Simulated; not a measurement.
# One crystal, many levels of theory: Be3N2 (P6_3/mmc), part 2 of 2

Which level of theory is worth its cost for the gap of Be3N2 (P6_3/mmc)?

Density functionals, hybrids and G0W0, plane waves, PAW. Known limits of the many-body steps: not at the basis limit.

So far. Step 5 (PBE0 on the 6×6×2 mesh): The gap stands +2.10 eV against LDA. Step 6 (G0W0@LDA, 6×6×2 mesh, 373 empty bands, screening to 180 …): The gap on the mesh goes from 3.26 eV to 4.88 eV, a correction of +1.62 eV. Between the two edge states, bare exchange in place of the xc potential would open the gap by 8.69 eV, and correlation takes back 7.07 eV.

In doubt: masses and optical values from hybrid runs of this build are listed as unsure (steps 7, 8), which bears on the screening that GW takes from such a start.

### 7. G0W0@HSE06, 6×6×2 mesh, 173 empty bands, screening to 108 eV, PAW set soft_1 files

One-shot GW remembers its start. Another functional's orbitals and levels show by how much. Bands and cutoff are not those of the step before, so part of the change comes from them.

This step: G0W0 on HSE06, plane waves, PAW; PAW set soft_1.

Contents of input.yaml:

```yaml
crystal:
  lattice:
    - [2.8416792263, 0.0, 0.0]
    - [-1.4208396132, 2.4609663994, 0.0]
    - [0.0, 0.0, 9.74684101]
  atoms:
    - { symbol: Be, position: [0.33333333, 0.66666667, 0.07848597] }
    - { symbol: Be, position: [0.66666667, 0.33333333, 0.57848597] }
    - { symbol: Be, position: [0.66666667, 0.33333333, 0.92151403] }
    - { symbol: Be, position: [0.33333333, 0.66666667, 0.42151403] }
    - { symbol: Be, position: [0.0, 0.0, 0.25] }
    - { symbol: Be, position: [0.0, 0.0, 0.75] }
    - { symbol: "N", position: [0.0, 0.0, 0.0] }
    - { symbol: "N", position: [0.0, 0.0, 0.5] }
    - { symbol: "N", position: [0.33333333, 0.66666667, 0.25] }
    - { symbol: "N", position: [0.66666667, 0.33333333, 0.75] }
kpoints:
  mp_grid: { grid: [6, 6, 2] }
hamiltonian:
  xc: hse06
  pseudopotentials: { kind: paw, paw: { folder: soft_1 } }
scf:
  occupations: { method: fixed }
gw:
  n_empty_bands: 173
  ecut_chi: 108
  qp_bands: [v3, c3]
  qp_kpoints: band_edges
  screening: { model: contour_deformation }
```

On the command line:

```console
> dft run input.yaml --threads 3 --pin off --max-ram 92160MiB --backend cuda --events-out ev --progress --plain --runs-dir out --devices 1 --max-vram 13GiB
```

Numbers of over 12 decimals in the logs are rounded to 6 here.

Log:

```text
GPUs: using 1 of 1 available (devices: 1).
[...]
GPU FFT provider: cuFFT
GPU libraries: cuBLAS 13.8.2, cuFFT 12.4.0, cuSOLVER 12.3.4
Crystal: 10 atoms, lattice volume = 68.162 Å³
Basis set: ecut = 420 eV, 1329 PW (Γ)
Bands: 26, of which v1, the nominal top of the filled ones, is band 16 counted from 1 (15 counted from 0)
Symmetry: 24 space group operations
[...]
k-points: 14 of 72
[...]
1    14      6.8325   -22.1038     3.0056   -18.9927  0.8229     6.7270     6.7271  root
     1    15      6.8325   -22.1038     3.0056   -18.9927  0.8229     6.7270     6.7271  root
[...]
13    16      5.2970   -20.9689     3.0769   -17.6893  0.8167     5.0940     5.0943  root
    13    17     14.4601    -6.0298    -4.2100   -10.7289  0.8520    14.9504    14.9492  root
    13    18     14.4601    -6.0298    -4.2100   -10.7289  0.8520    14.9504    14.9492  root
    13    19     15.3169    -6.9955    -4.4410   -12.0860  0.8421    15.9688    15.9664  root
[key lines of the parts left out:]
Free energy (F): -2103.767400 eV
Fermi energy:    7.041027 eV
```

Run time: 26 s. Hardware: 1 × NVIDIA H100 80GB HBM3 (shared by 6 runs) with 3 threads of AMD EPYC 7R13 (Zen 3), shared host; peak memory 1.5 GiB.

This step gave:

- bands summed: 189
- RPA ε∞ on this mesh (eigenvalues): 3.727, 3.727, 4.302
- plane waves in the screening matrix: 191
- G0W0 gap on the mesh: 5.205 eV
- k of the valence top: 0, 0, 0
- k of the conduction bottom: 0, -0.5, 0
- starting gap on the mesh: 4.626 eV
- least direct G0W0 gap on the computed points: 6.774 eV

Against the run with 6×6×2 mesh, 373 empty bands, screening to 180 eV, PAW set soft_1 files on LDA, the gap moves by +0.33 eV, while the start moved by +1.37 eV.

### 8. G0W0@PBE0, 6×6×2 mesh, 173 empty bands, screening to 108 eV, PAW set soft_1 files

This step: G0W0 on PBE0, plane waves, PAW; PAW set soft_1.

input.yaml, as its differences from that of step 7:

```diff
@@ -19,3 +19,3 @@
 hamiltonian:
-  xc: hse06
+  xc: pbe0
   pseudopotentials: { kind: paw, paw: { folder: soft_1 } }
```

Log:

```text
GPUs: using 1 of 1 available (devices: 1).
[...]
GPU FFT provider: cuFFT
GPU libraries: cuBLAS 13.8.2, cuFFT 12.4.0, cuSOLVER 12.3.4
Crystal: 10 atoms, lattice volume = 68.162 Å³
Basis set: ecut = 420 eV, 1329 PW (Γ)
Bands: 26, of which v1, the nominal top of the filled ones, is band 16 counted from 1 (15 counted from 0)
Symmetry: 24 space group operations
[...]
k-points: 14 of 72
[...]
1    14      6.4478   -22.1091     2.9079   -19.3888  0.8306     6.6352     6.6354  root
     1    15      6.4478   -22.1091     2.9079   -19.3888  0.8306     6.6352     6.6354  root
[...]
13    16      4.9049   -20.9865     2.9753   -18.0993  0.8251     4.9929     4.9930  root
    13    17     14.8338    -6.0215    -4.1126   -10.3489  0.8588    15.0487    15.0484  root
    13    18     14.8338    -6.0215    -4.1126   -10.3489  0.8588    15.0487    15.0484  root
    13    19     15.7024    -6.9794    -4.3358   -11.6898  0.8494    16.0777    16.0770  root
[key lines of the parts left out:]
Free energy (F): -2104.261031 eV
Fermi energy:    6.658349 eV
```

Run time: 34 s. Hardware: 1 × NVIDIA H100 80GB HBM3 (shared by 6 runs) with 3 threads; peak memory 1.5 GiB.

This step gave:

* bands summed: 189
* RPA ε∞ on this mesh (eigenvalues): 3.562, 3.562, 4.064
* plane waves in the screening matrix: 191
* G0W0 gap on the mesh: 5.383 eV
* k of the valence top: 0, 0, 0
* k of the conduction bottom: 0, -0.5, 0
* starting gap on the mesh: 5.366 eV
* least direct G0W0 gap on the computed points: 6.962 eV

Against the run with 6×6×2 mesh, 173 empty bands, screening to 108 eV, PAW set soft_1 files on HSE06, the gap moves by +0.18 eV, while the start moved by +0.74 eV.

### 9. The ladder

Times are wall times on 1 × NVIDIA H100 80GB HBM3 (shared by 6 runs) with 3 threads of AMD EPYC 7R13 (Zen 3), shared host, good to a factor of about two. G0W0 rows are gaps on the mesh, lowered by the amount that the mesh misses the start's edges, a rough step that assumes the same correction there, and left as they are where G0W0 moved an edge. Each GW time includes its own self-consistent start, and the row with a band path holds that path's cost.

| level | mesh | empty bands, cutoff | gap (eV) | least direct gap (eV) | time |
| --- | --- | --- | --- | --- | --- |
| LDA | 12×12×2 | - | 3.26 | 4.65 | 6.8 s |
| r2SCAN | 12×12×2 | - | 4.00 | 5.42 | 6.8 s |
| HSE06 | 6×6×2 | - | 4.63 | 6.11 | 25 s |
| PBE0 | 6×6×2 | - | 5.37 | 6.85 | 20 s |
| G0W0@LDA | 6×6×2 | 373, 180 eV | 4.88 | - | 24 s |
| G0W0@HSE06 | 6×6×2 | 173, 108 eV | 5.20 | - | 26 s |
| G0W0@PBE0 | 6×6×2 | 173, 108 eV | 5.38 | - | 34 s |

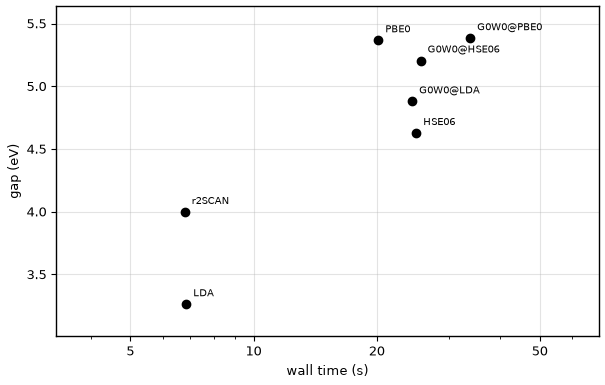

Gap against wall time for each level.

### 10. What came out

```
LDA              : 3.26 eV
r2SCAN           : 4.00 eV
HSE06            : 4.63 eV
PBE0             : 5.37 eV
G0W0@LDA         : 4.88 eV (389 bands)
G0W0@HSE06       : 5.20 eV (189 bands)
G0W0@PBE0        : 5.38 eV (189 bands)
how G0W0 is read : gap on the mesh, lowered by the amount that the mesh misses the start's edges, a rough step that assumes the same correction there
known limits     : not at the basis limit
```

What this shows: No functional comes within 0.25 eV of G0W0@LDA. Of the functionals, HSE06 lies nearest G0W0@LDA (−0.25 eV). The G0W0 values span 0.50 eV over their starting points, which themselves span 2.10 eV; the highest and lowest are at different counts of bands, so the spread is not like for like. PBE0 lies 0.74 eV above HSE06, from the long-range exchange that HSE06 screens away. The G0W0 rows differ in bands and cutoff, so their differences hold a basis part of either sign. Bands and cutoff are finite, so the gap is not at the basis limit. The miss can reach some tenths of an eV and take either sign; the mesh is an error of its own.

[Paths, hosts, dates, memory and timing lines, banners, echoed tables and standing remarks are left out of the program output.]

[Logs are printed without paths, hosts, clocks, repeated set-up lines and the standing remarks that a program may print on its own settings, such as how far it seeks lower states.]

[Runs of the session that timed out or met a known fault of the program may be left out.]

[Cells called generated may have been cut or substituted from an entry of the Crystallography Open Database or the Materials Project.]

[Hosts, paths, dates, database ids (printed as entryN), source tags and the programs' standing remarks are cut or masked in the printed files.]
